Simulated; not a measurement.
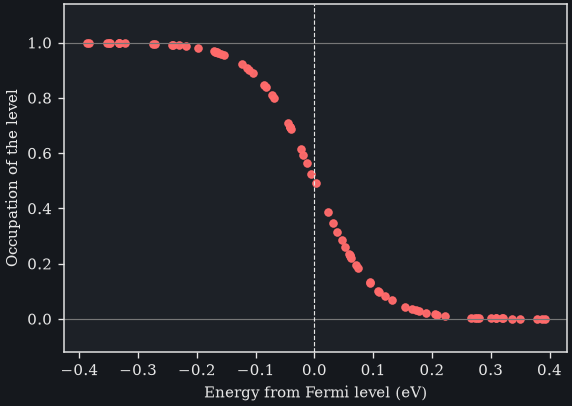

Occupations of the one-electron levels of the k mesh against their energy, from a run on Fe2Ge, space group P6/mmm (No. 191), 3 atoms in the cell, with the program.

Name the smearing function and its width.

Answer. Fermi-Dirac smearing with a width of 0.05 eV. The occupations stay between 0 and 1 and have long exponential tails; the slope at the Fermi level is 1/(4 × width).

The run behind this (3 atoms in its input) took 82 s on one thread of Arm Neoverse V2. The host was shared, so the time is rough. The program was a development build.
